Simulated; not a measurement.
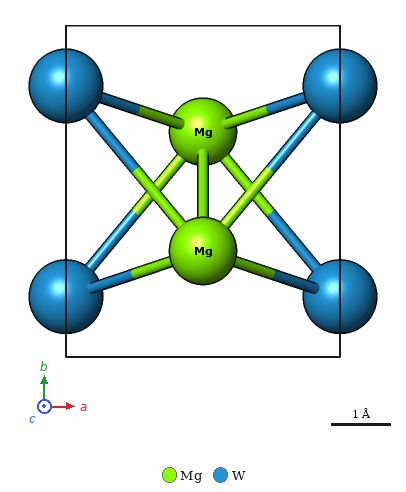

**Figure 1.** The structure as given in the input (ball-and-stick view of the cell of the calculation, along the c axis). Near neighbours in the crystal (not all of them lie inside the picture): Mg has 2 Mg at 3.19 Å and 8 W at 3.47 to 3.68 Å; W has 8 Mg at 3.47 to 3.68 Å and 2 W at 3.21 Å.

# Geometry relaxation of MgW (part 1 of 2)

- system: MgW (P2/c, 4 atoms in the cell)
- method: DFT PBE, scalar-relativistic, plane waves, PAW, no spin polarisation

The structure derives from an entry of the Crystallography Open Database.

## The program's output
```
Engine: dft, x86_64-unknown-linux-gnu
Pseudopotentials: kind: paw
Pseudopotential: Mg, paw, valence charge 10, recommended cutoff 420 eV (normal), Mg.paw
Pseudopotential: W, paw, valence charge 14, recommended cutoff 420 eV (normal), W.paw
Functional definition: PBE
  parameter kappa = 0.804
  parameter beta = 0.06672455060314922
  exchange = pbe_x(kappa = kappa, mu = beta*pi^2/3)
  correlation = pbe_c(beta = beta)
Crystal: 4 atoms, lattice volume = 130.323 Å³
Basis set: ecut = 420 eV, 2569 PW (Γ), exchange–correlation on 64×80×72 points (8 copies of the dense FFT grid, shifted against one another)
Bands: 29, of which v1, the nominal top of the filled ones, is band 24 counted from 1 (23 counted from 0)
Symmetry: 4 space group operations
Space group: P2/c (ITA 13), of the structure as read, at distance tolerance 5.1e-5 Å
k-points: 30 of 64
Non-local potential: Mg, projectors of the file, l = 0: 3, l = 1: 2, l = 2: 1
Non-local potential: W, projectors of the file, l = 0: 3, l = 1: 2, l = 2: 2, l = 3: 1
PAW form: soft (Blöchl's): semilocal exchange-correlation on the pseudo side does not see the compensation charge
PAW one-centre angular grid: Mg, 110 points (default); XC on 64 Gauss nodes
PAW one-centre angular grid: W, 590 points (default); XC on 64 Gauss nodes
Initial density: superposition of atomic densities (neutral atoms: chi_scale 0, normalization atom), corrected by the library's trained network
Initial wavefunctions: pseudopotential atomic-orbital guess
Functional: x = pbe(κ = 0.804, μ = 0.2195149727645171), c = pbe(β = 0.06672455060314922)
SCF iter   1: F=—  HF=-24607.293665 eV  |F-HF|=—  |Δ(HF+E_count)|=         —  Δρ=3.96e-3  dr2=2.09e-2  ethr=1.77e-3  ⟨swp⟩=5.4  Hψ=3364  notcnv=0
preconditioner: auto → Kerker (q_TF=auto, 2.310 Å⁻¹)  [metal: Δε(μ)=0.032 eV  Ē_g=2.234 eV  σ=0.100 eV  W_gap=0.18  n_scr=28 (ndim 8)  ℏωp=13.0 eV  f_vac=0.000  D(μ)=4.86/eV (n_scr^D=38)]
SCF iter   2: F=—  HF=-24607.291140 eV  |F-HF|=—  |Δ(HF+E_count)|=   2.52e-3  Δρ=1.93e-3  dr2=5.47e-3  ethr=4.36e-5  ⟨swp⟩=1.4  Hψ=1263  notcnv=0
SCF iter   3: F=—  HF=-24607.291050 eV  |F-HF|=—  |Δ(HF+E_count)|=   9.03e-5  Δρ=3.95e-4  dr2=2.51e-4  ethr=1.14e-5  ⟨swp⟩=2.0  Hψ=1077  notcnv=0
SCF iter   4: F=—  HF=-24607.291100 eV  |F-HF|=—  |Δ(HF+E_count)|=   5.04e-5  Δρ=1.19e-4  dr2=2.71e-5  ethr=5.22e-7  ⟨swp⟩=2.6  Hψ=1534  notcnv=0
SCF iter   5: F=—  HF=-24607.291084 eV  |F-HF|=—  |Δ(HF+E_count)|=   1.62e-5  Δρ=4.29e-5  dr2=4.28e-6  ethr=5.64e-8  ⟨swp⟩=2.0  Hψ=1539  notcnv=0
SCF iter   6: F=—  HF=-24607.291084 eV  |F-HF|=—  |Δ(HF+E_count)|=   5.07e-8  Δρ=1.36e-5  dr2=4.71e-7  ethr=8.92e-9  ⟨swp⟩=2.0  Hψ=1084  notcnv=0
SCF iter   7: F=-24607.291084 eV  HF=-24607.291084 eV  |F-HF|=5.15e-9  |Δ(HF+E_count)|=   1.65e-8  Δρ=3.50e-6  dr2=2.55e-8  ethr=2.08e-10  ⟨swp⟩=6.0  Hψ=3604  notcnv=0
SCF 1 converged in 7 iterations: F = -24607.291084 eV  dr2 = 2.55e-8
  greatest PAW one-centre occupation: 1.000 electrons in one spin orbital (limit 2), on the Mg atom at site 1 (counted from 0), in its partial waves of l = 0
relax step   1: F+E_penalty+E_count = -24607.29108392 eV  Δ(F+E_penalty+E_count) = +0.000e0 eV  max|allowed force component| = 2.813e0 eV/Å  Δτ_max = 0.0000 Å  P = -20.590 GPa  Ω = 130.323 Å³  (7 SCF iters, dr2 threshold 1.00e-7 eV, accepted)
Crystal: 4 atoms, lattice volume = 114.066 Å³
Basis set: ecut = 420 eV, 2203 PW (Γ), exchange–correlation on 64×80×72 points (8 copies of the dense FFT grid, shifted against one another)
Initial density: handed on by an earlier stage of this run
Initial wavefunctions: those handed on with the density
iter 1 solved again at ethr=4.71e-4 eV; its pass at ethr=3.10e-3 eV (dr2=2.26e-1 eV) is discarded
SCF iter   1: F=—  HF=-24610.492385 eV  |F-HF|=—  |Δ(HF+E_count)|=         —  Δρ=1.61e-2  dr2=2.34e-1  ethr=4.71e-4  ⟨swp⟩=1.0  Hψ=4067  notcnv=0
preconditioner: auto → Kerker (q_TF=auto, 2.362 Å⁻¹)  [metal: Δε(μ)=0.034 eV  Ē_g=2.857 eV  σ=0.100 eV  W_gap=0.19  n_scr=28 (ndim 8)  ℏωp=13.9 eV  f_vac=0.000  D(μ)=2.29/eV (n_scr^D=14)]
SCF iter   2: F=—  HF=-24610.446483 eV  |F-HF|=—  |Δ(HF+E_count)|=   4.59e-2  Δρ=8.87e-3  dr2=8.31e-2  ethr=4.71e-4  ⟨swp⟩=1.1  Hψ=874  notcnv=0
SCF iter   3: F=—  HF=-24610.426730 eV  |F-HF|=—  |Δ(HF+E_count)|=   1.98e-2  Δρ=1.21e-3  dr2=3.54e-3  ethr=1.73e-4  ⟨swp⟩=2.0  Hψ=1104  notcnv=0
SCF iter   4: F=—  HF=-24610.426294 eV  |F-HF|=—  |Δ(HF+E_count)|=   4.36e-4  Δρ=3.56e-4  dr2=2.50e-4  ethr=7.37e-6  ⟨swp⟩=2.2  Hψ=1261  notcnv=0
SCF iter   5: F=—  HF=-24610.426237 eV  |F-HF|=—  |Δ(HF+E_count)|=   5.67e-5  Δρ=1.25e-4  dr2=3.18e-5  ethr=5.20e-7  ⟨swp⟩=2.0  Hψ=1552  notcnv=0
SCF iter   6: F=—  HF=-24610.426232 eV  |F-HF|=—  |Δ(HF+E_count)|=   5.43e-6  Δρ=3.12e-5  dr2=1.66e-6  ethr=6.62e-8  ⟨swp⟩=2.0  Hψ=1464  notcnv=0
SCF iter   7: F=-24610.426231 eV  HF=-24610.426232 eV  |F-HF|=8.87e-8  |Δ(HF+E_count)|=   1.08e-7  Δρ=8.32e-6  dr2=1.74e-7  ethr=8.33e-10  ⟨swp⟩=6.6  Hψ=3499  notcnv=0
SCF 2 converged in 7 iterations: F = -24610.426231 eV  dr2 = 1.74e-7
[... from here on the iterations of each SCF are left out, up to the last one ...]
relax step   2: F+E_penalty+E_count = -24610.42623148 eV  Δ(F+E_penalty+E_count) = -3.135e0 eV  max|allowed force component| = 2.191e0 eV/Å  Δτ_max = 0.1711 Å  P = -20.224 GPa  Ω = 114.066 Å³  energy of the carried Pulay correction = +1.252e-3 eV  (7 SCF iters, dr2 threshold 4.00e-7 eV, accepted)
Crystal: 4 atoms, lattice volume = 101.109 Å³
Basis set: ecut = 420 eV, 1981 PW (Γ), exchange–correlation on 64×80×72 points (8 copies of the dense FFT grid, shifted against one another)
preconditioner: auto → Kerker (q_TF=auto, 2.410 Å⁻¹)  [metal: Δε(μ)=0.037 eV  Ē_g=3.383 eV  σ=0.100 eV  W_gap=0.20  n_scr=28 (ndim 8)  ℏωp=14.8 eV  f_vac=0.000  D(μ)=2.23/eV (n_scr^D=14)]
SCF 3 converged in 7 iterations: F = -24612.270431 eV  dr2 = 1.12e-7
relax step   3: F+E_penalty+E_count = -24612.27043107 eV  Δ(F+E_penalty+E_count) = -1.844e0 eV  max|allowed force component| = 7.685e-1 eV/Å  Δτ_max = 0.1132 Å  P = -14.674 GPa  Ω = 101.109 Å³  energy of the carried Pulay correction = +2.376e-3 eV  (7 SCF iters, dr2 threshold 4.00e-7 eV, accepted)
Crystal: 4 atoms, lattice volume = 88.047 Å³
Basis set: ecut = 420 eV, 1691 PW (Γ), exchange–correlation on 64×80×72 points (8 copies of the dense FFT grid, shifted against one another)
preconditioner: auto → Kerker (q_TF=auto, 2.466 Å⁻¹)  [metal: Δε(μ)=0.089 eV  Ē_g=3.822 eV  σ=0.100 eV  W_gap=0.46  n_scr=22 (ndim 8)  ℏωp=15.8 eV  f_vac=0.000  D(μ)=2.07/eV (n_scr^D=14)]
SCF 4 converged in 7 iterations: F = -24613.452443 eV  dr2 = 1.74e-8
relax step   4: F+E_penalty+E_count = -24613.45244271 eV  Δ(F+E_penalty+E_count) = -1.182e0 eV  max|allowed force component| = 7.690e-1 eV/Å  Δτ_max = 0.0822 Å  P = -9.385 GPa  Ω = 88.047 Å³  energy of the carried Pulay correction = +3.645e-3 eV  (7 SCF iters, dr2 threshold 4.00e-7 eV, accepted)
Crystal: 4 atoms, lattice volume = 76.775 Å³
Basis set: ecut = 420 eV, 1517 PW (Γ), exchange–correlation on 64×80×72 points (8 copies of the dense FFT grid, shifted against one another)
preconditioner: auto → Kerker (q_TF=auto, 2.523 Å⁻¹)  [metal: Δε(μ)=0.078 eV  Ē_g=4.163 eV  σ=0.100 eV  W_gap=0.41  n_scr=18 (ndim 8)  ℏωp=17.0 eV  f_vac=0.000  D(μ)=1.59/eV (n_scr^D=6)]
SCF 5 converged in 6 iterations: F = -24614.048382 eV  dr2 = 3.67e-7
relax step   5: F+E_penalty+E_count = -24614.04838163 eV  Δ(F+E_penalty+E_count) = -5.959e-1 eV  max|allowed force component| = 1.204e-1 eV/Å  Δτ_max = 0.1188 Å  P = -3.374 GPa  Ω = 76.775 Å³  energy of the carried Pulay correction = +4.867e-3 eV  (6 SCF iters, dr2 threshold 4.00e-7 eV, accepted)
Crystal: 4 atoms, lattice volume = 70.560 Å³
Basis set: ecut = 420 eV, 1371 PW (Γ), exchange–correlation on 64×80×72 points (8 copies of the dense FFT grid, shifted against one another)
preconditioner: auto → Resta (q_TF=auto, 2.559 Å⁻¹)  ε∞=17.6  [insulator: Δε(μ)=0.103 eV  Ē_g=4.335 eV  σ=0.100 eV  W_gap=0.52  n_scr=18 (ndim 8)  ℏωp=17.7 eV  f_vac=0.000  D(μ)=2.06/eV (n_scr^D=18)  ε∞_Penn≈17.6]
preconditioner: auto → Kerker (q_TF=auto, 2.559 Å⁻¹)  [metal: Δε(μ)=0.092 eV  Ē_g=4.322 eV  σ=0.100 eV  W_gap=0.46  n_scr=18 (ndim 8)  ℏωp=17.7 eV  f_vac=0.000  D(μ)=2.03/eV (n_scr^D=18)]
SCF 6 converged in 6 iterations: F = -24614.134444 eV  dr2 = 9.49e-8
relax step   6: F+E_penalty+E_count = -24614.13444390 eV  Δ(F+E_penalty+E_count) = -8.606e-2 eV  max|allowed force component| = 1.071e-1 eV/Å  Δτ_max = 0.0650 Å  P = +2.738 GPa  Ω = 70.560 Å³  energy of the carried Pulay correction = +5.598e-3 eV  (6 SCF iters, dr2 threshold 4.00e-7 eV, accepted)
Crystal: 4 atoms, lattice volume = 72.178 Å³
Basis set: ecut = 420 eV, 1403 PW (Γ), exchange–correlation on 64×80×72 points (8 copies of the dense FFT grid, shifted against one another)
preconditioner: auto → Kerker (q_TF=auto, 2.549 Å⁻¹)  [metal: Δε(μ)=0.075 eV  Ē_g=4.220 eV  σ=0.100 eV  W_gap=0.39  n_scr=18 (ndim 8)  ℏωp=17.5 eV  f_vac=0.000  D(μ)=1.91/eV (n_scr^D=14)]
SCF 7 converged in 6 iterations: F = -24614.156189 eV  dr2 = 9.09e-9
relax step   7: F+E_penalty+E_count = -24614.15618891 eV  Δ(F+E_penalty+E_count) = -2.175e-2 eV  max|allowed force component| = 7.017e-2 eV/Å  Δτ_max = 0.0237 Å  P = +0.107 GPa  Ω = 72.178 Å³  energy of the carried Pulay correction = +5.404e-3 eV  (6 SCF iters, dr2 threshold 4.00e-7 eV, accepted)
Crystal: 4 atoms, lattice volume = 72.313 Å³
Basis set: ecut = 420 eV, 1411 PW (Γ), exchange–correlation on 64×80×72 points (8 copies of the dense FFT grid, shifted against one another)
preconditioner: auto → Kerker (q_TF=auto, 2.548 Å⁻¹)  [metal: Δε(μ)=0.032 eV  Ē_g=4.193 eV  σ=0.100 eV  W_gap=0.18  n_scr=18 (ndim 8)  ℏωp=17.5 eV  f_vac=0.000  D(μ)=2.70/eV (n_scr^D=18)]
SCF 8 converged in 6 iterations: F = -24614.182607 eV  dr2 = 2.26e-8
relax step   8: F+E_penalty+E_count = -24614.18260715 eV  Δ(F+E_penalty+E_count) = -2.642e-2 eV  max|allowed force component| = 2.177e-1 eV/Å  Δτ_max = 0.0328 Å  P = -0.547 GPa  Ω = 72.313 Å³  energy of the carried Pulay correction = +5.388e-3 eV  (6 SCF iters, dr2 threshold 4.00e-7 eV, accepted)
Crystal: 4 atoms, lattice volume = 71.996 Å³
Basis set: ecut = 420 eV, 1391 PW (Γ), exchange–correlation on 64×80×72 points (8 copies of the dense FFT grid, shifted against one another)
preconditioner: auto → Kerker (q_TF=auto, 2.550 Å⁻¹)  [metal: Δε(μ)=0.028 eV  Ē_g=4.201 eV  σ=0.100 eV  W_gap=0.15  n_scr=18 (ndim 8)  ℏωp=17.5 eV  f_vac=0.000  D(μ)=3.58/eV (n_scr^D=28)]
SCF 9 converged in 6 iterations: F = -24614.379421 eV  dr2 = 1.20e-7
relax step   9: F+E_penalty+E_count = -24614.37942145 eV  Δ(F+E_penalty+E_count) = -1.968e-1 eV  max|allowed force component| = 6.297e-1 eV/Å  Δτ_max = 0.0676 Å  P = -1.511 GPa  Ω = 71.996 Å³  energy of the carried Pulay correction = +5.425e-3 eV  (6 SCF iters, dr2 threshold 4.00e-7 eV, accepted)
Crystal: 4 atoms, lattice volume = 70.696 Å³
preconditioner: auto → Kerker (q_TF=auto, 2.558 Å⁻¹)  [metal: Δε(μ)=0.062 eV  Ē_g=4.337 eV  σ=0.100 eV  W_gap=0.34  n_scr=18 (ndim 8)  ℏωp=17.7 eV  f_vac=0.000  D(μ)=3.13/eV (n_scr^D=26)]
SCF 10 converged in 6 iterations: F = -24614.837860 eV  dr2 = 1.72e-7
relax step  10: F+E_penalty+E_count = -24614.83786003 eV  Δ(F+E_penalty+E_count) = -4.584e-1 eV  max|allowed force component| = 8.785e-1 eV/Å  Δτ_max = 0.0923 Å  P = -1.264 GPa  Ω = 70.696 Å³  energy of the carried Pulay correction = +5.582e-3 eV  (6 SCF iters, dr2 threshold 4.00e-7 eV, accepted)
Crystal: 4 atoms, lattice volume = 67.993 Å³
Basis set: ecut = 420 eV, 1315 PW (Γ), exchange–correlation on 64×80×72 points (8 copies of the dense FFT grid, shifted against one another)
preconditioner: auto → Kerker (q_TF=auto, 2.574 Å⁻¹)  [metal: Δε(μ)=0.016 eV  Ē_g=4.647 eV  σ=0.100 eV  W_gap=0.09  n_scr=18 (ndim 8)  ℏωp=18.0 eV  f_vac=0.000  D(μ)=3.77/eV (n_scr^D=30)]
SCF 11 converged in 6 iterations: F = -24615.173190 eV  dr2 = 7.28e-8
relax step  11: F+E_penalty+E_count = -24615.17319026 eV  Δ(F+E_penalty+E_count) = -3.353e-1 eV  max|allowed force component| = 4.622e-1 eV/Å  Δτ_max = 0.1254 Å  P = +2.493 GPa  Ω = 67.993 Å³  energy of the carried Pulay correction = +5.913e-3 eV  (6 SCF iters, dr2 threshold 4.00e-7 eV, accepted)
Crystal: 4 atoms, lattice volume = 68.440 Å³
Basis set: ecut = 420 eV, 1319 PW (Γ), exchange–correlation on 64×80×72 points (8 copies of the dense FFT grid, shifted against one another)
preconditioner: auto → Kerker (q_TF=auto, 2.572 Å⁻¹)  [metal: Δε(μ)=0.009 eV  Ē_g=4.653 eV  σ=0.100 eV  W_gap=0.05  n_scr=18 (ndim 8)  ℏωp=18.0 eV  f_vac=0.000  D(μ)=3.28/eV (n_scr^D=28)]
SCF 12 converged in 6 iterations: F = -24615.214532 eV  dr2 = 1.83e-8
relax step  12: F+E_penalty+E_count = -24615.21453223 eV  Δ(F+E_penalty+E_count) = -4.134e-2 eV  max|allowed force component| = 1.419e-1 eV/Å  Δτ_max = 0.0514 Å  P = +1.191 GPa  Ω = 68.440 Å³  energy of the carried Pulay correction = +5.857e-3 eV  (6 SCF iters, dr2 threshold 4.00e-7 eV, accepted)
Crystal: 4 atoms, lattice volume = 68.495 Å³
Basis set: ecut = 420 eV, 1325 PW (Γ), exchange–correlation on 64×80×72 points (8 copies of the dense FFT grid, shifted against one another)
preconditioner: auto → Kerker (q_TF=auto, 2.571 Å⁻¹)  [metal: Δε(μ)=0.040 eV  Ē_g=4.691 eV  σ=0.100 eV  W_gap=0.22  n_scr=18 (ndim 8)  ℏωp=17.9 eV  f_vac=0.000  D(μ)=2.76/eV (n_scr^D=20)]
SCF 13 converged in 6 iterations: F = -24615.324710 eV  dr2 = 3.61e-8
relax step  13: F+E_penalty+E_count = -24615.32470980 eV  Δ(F+E_penalty+E_count) = -1.102e-1 eV  max|allowed force component| = 4.583e-2 eV/Å  Δτ_max = 0.0570 Å  P = +0.081 GPa  Ω = 68.495 Å³  energy of the carried Pulay correction = +5.851e-3 eV  (6 SCF iters, dr2 threshold 4.00e-7 eV, accepted)
Crystal: 4 atoms, lattice volume = 66.926 Å³
Basis set: ecut = 420 eV, 1295 PW (Γ), exchange–correlation on 64×80×72 points (8 copies of the dense FFT grid, shifted against one another)
preconditioner: auto → Kerker (q_TF=auto, 2.581 Å⁻¹)  [metal: Δε(μ)=0.062 eV  Ē_g=4.806 eV  σ=0.100 eV  W_gap=0.33  n_scr=18 (ndim 8)  ℏωp=18.2 eV  f_vac=0.000  D(μ)=2.80/eV (n_scr^D=20)]
SCF 14 converged in 6 iterations: F = -24615.351290 eV  dr2 = 1.23e-7
relax step  14: F+E_penalty+E_count = -24615.35128958 eV  Δ(F+E_penalty+E_count) = -2.658e-2 eV  max|allowed force component| = 1.681e-1 eV/Å  Δτ_max = 0.0580 Å  P = +4.004 GPa  Ω = 66.926 Å³  energy of the carried Pulay correction = +6.046e-3 eV  (6 SCF iters, dr2 threshold 4.00e-7 eV, accepted)
Crystal: 4 atoms, lattice volume = 69.051 Å³
Basis set: ecut = 420 eV, 1345 PW (Γ), exchange–correlation on 64×80×72 points (8 copies of the dense FFT grid, shifted against one another)
preconditioner: auto → Kerker (q_TF=auto, 2.568 Å⁻¹)  [metal: Δε(μ)=0.090 eV  Ē_g=4.627 eV  σ=0.100 eV  W_gap=0.48  n_scr=18 (ndim 8)  ℏωp=17.9 eV  f_vac=0.000  D(μ)=2.44/eV (n_scr^D=18)]
SCF 15 converged in 6 iterations: F = -24615.383577 eV  dr2 = 8.10e-9
relax step  15: F+E_penalty+E_count = -24615.38357667 eV  Δ(F+E_penalty+E_count) = -3.229e-2 eV  max|allowed force component| = 8.356e-2 eV/Å  Δτ_max = 0.0153 Å  P = -0.714 GPa  Ω = 69.051 Å³  energy of the carried Pulay correction = +5.782e-3 eV  (6 SCF iters, dr2 threshold 4.00e-7 eV, accepted)
Crystal: 4 atoms, lattice volume = 68.821 Å³
preconditioner: auto → Kerker (q_TF=auto, 2.569 Å⁻¹)  [metal: Δε(μ)=0.066 eV  Ē_g=4.648 eV  σ=0.100 eV  W_gap=0.35  n_scr=18 (ndim 8)  ℏωp=17.9 eV  f_vac=0.000  D(μ)=2.66/eV (n_scr^D=20)]
SCF 16 converged in 6 iterations: F = -24615.384797 eV  dr2 = 3.80e-10
relax step  16: F+E_penalty+E_count = -24615.38479748 eV  Δ(F+E_penalty+E_count) = -1.221e-3 eV  max|allowed force component| = 6.342e-2 eV/Å  Δτ_max = 0.0095 Å  P = -0.186 GPa  Ω = 68.821 Å³  energy of the carried Pulay correction = +5.810e-3 eV  (6 SCF iters, dr2 threshold 4.00e-7 eV, accepted)
Crystal: 4 atoms, lattice volume = 68.538 Å³
Basis set: ecut = 420 eV, 1337 PW (Γ), exchange–correlation on 64×80×72 points (8 copies of the dense FFT grid, shifted against one another)
preconditioner: auto → Kerker (q_TF=auto, 2.571 Å⁻¹)  [metal: Δε(μ)=0.078 eV  Ē_g=4.667 eV  σ=0.100 eV  W_gap=0.42  n_scr=18 (ndim 8)  ℏωp=17.9 eV  f_vac=0.000  D(μ)=2.36/eV (n_scr^D=18)]
SCF 17 converged in 6 iterations: F = -24615.384166 eV  dr2 = 6.72e-10
relax step  17: F+E_penalty+E_count = -24615.38416561 eV  Δ(F+E_penalty+E_count) = +6.319e-4 eV  max|allowed force component| = 6.825e-2 eV/Å  Δτ_max = 0.0077 Å  P = +0.477 GPa  Ω = 68.538 Å³  energy of the carried Pulay correction = +5.845e-3 eV  (6 SCF iters, dr2 threshold 4.00e-7 eV, rejected (line search))
Crystal: 4 atoms, lattice volume = 68.679 Å³
preconditioner: auto → Kerker (q_TF=auto, 2.570 Å⁻¹)  [metal: Δε(μ)=0.060 eV  Ē_g=4.652 eV  σ=0.100 eV  W_gap=0.32  n_scr=18 (ndim 8)  ℏωp=17.9 eV  f_vac=0.000  D(μ)=2.59/eV (n_scr^D=20)]
SCF 18 converged in 6 iterations: F = -24615.386025 eV  dr2 = 2.07e-10
relax step  18: F+E_penalty+E_count = -24615.38602464 eV  Δ(F+E_penalty+E_count) = -1.227e-3 eV  max|allowed force component| = 4.936e-2 eV/Å  Δτ_max = 0.0095 Å  P = +0.055 GPa  Ω = 68.679 Å³  energy of the carried Pulay correction = +5.828e-3 eV  (6 SCF iters, accepted)
Basis set: ecut = 420 eV, 1345 PW (Γ), exchange–correlation on 72×48×60 points (8 copies of the dense FFT grid, shifted against one another)
Initial wavefunctions: pseudopotential atomic-orbital guess (no wavefunctions were taken with the density)
iter 1 solved again at ethr=1.88e-8 eV; its pass at ethr=3.10e-3 eV (dr2=9.02e-6 eV) is discarded
SCF iter   1: F=—  HF=-24615.383995 eV  |F-HF|=—  |Δ(HF+E_count)|=         —  Δρ=3.11e-4  dr2=8.14e-6  ethr=1.88e-8  ⟨swp⟩=3.8  Hψ=5773  notcnv=0
preconditioner: auto → Kerker (q_TF=auto, 2.570 Å⁻¹)  [metal: Δε(μ)=0.062 eV  Ē_g=4.653 eV  σ=0.100 eV  W_gap=0.33  n_scr=18 (ndim 8)  ℏωp=17.9 eV  f_vac=0.000  D(μ)=2.56/eV (n_scr^D=20)]
SCF iter   2: F=—  HF=-24615.383885 eV  |F-HF|=—  |Δ(HF+E_count)|=   1.10e-4  Δρ=1.65e-4  dr2=2.28e-6  ethr=1.70e-8  ⟨swp⟩=2.0  Hψ=1503  notcnv=0
SCF iter   3: F=—  HF=-24615.383888 eV  |F-HF|=—  |Δ(HF+E_count)|=   2.81e-6  Δρ=9.08e-6  dr2=2.02e-8  ethr=4.75e-9  ⟨swp⟩=2.0  Hψ=1500  notcnv=0
iter 4 did not close the SCF: its close was put off for the readings that it lacked (scf_convergence_deferred on its scf_iter line)
SCF iter   4: F=-24615.383888 eV  HF=-24615.383888 eV  |F-HF|=1.72e-9  |Δ(HF+E_count)|=   6.76e-9  Δρ=2.15e-6  dr2=2.95e-9  ethr=4.21e-11  ⟨swp⟩=2.3  Hψ=1244  notcnv=0
iter 5 did not close the SCF: its close was put off for the readings that it lacked (scf_convergence_deferred on its scf_iter line)
SCF iter   5: F=-24615.383888 eV  HF=-24615.383888 eV  |F-HF|=1.46e-11  |Δ(HF+E_count)|=  3.86e-10  Δρ=3.00e-7  dr2=4.72e-11  ethr=6.15e-12  ⟨swp⟩=2.0  Hψ=1090  notcnv=0
SCF iter   6: F=-24615.383888 eV  HF=-24615.383888 eV  |F-HF|=3.64e-12  |Δ(HF+E_count)|=    0.00e0  Δρ=9.18e-8  dr2=5.54e-12  ethr=1.00e-12  ⟨swp⟩=1.8  Hψ=2031  notcnv=0
SCF 19 converged in 6 iterations: F = -24615.383888 eV  dr2 = 5.54e-12
relax step  19: F+E_penalty+E_count = -24615.38388819 eV  Δ(F+E_penalty+E_count) = +2.136e-3 eV  max|allowed force component| = 4.940e-2 eV/Å  Δτ_max = 0.0000 Å  P = +0.051 GPa  Ω = 68.679 Å³  stress off target by 2.07e-1 GPa  SCF on the basis re-selected at this cell (its energy is not comparable with the rows above)  (6 SCF iters)
```

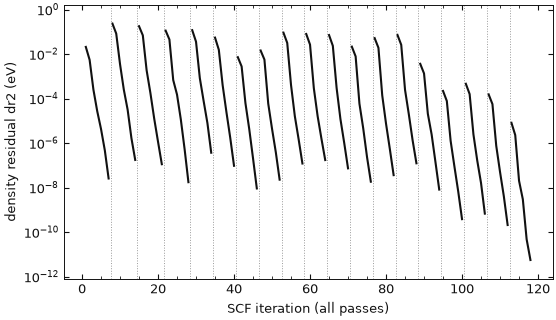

**Figure 2.** Convergence of the self-consistent field: density residual dr2 against the SCF iteration. The dotted lines part the SCF passes of the relaxation: geometry steps, rejected trials and re-solves on a re-selected basis. The 19 passes take 6 to 7 iterations each, 118 in all.

Time and hardware: the PBE cell relaxation behind this (4 atoms in its input) took 10 s (wall time) on 4 threads of AMD EPYC 9B45 (Zen 5), with a peak memory of 0.55 GiB. Command: `dft run input.yaml --threads 4 --pin off --max-ram 10240MiB --backend cpu --events-out ev --progress --plain --runs-dir out`. The host was shared with other jobs. The program was a development build.
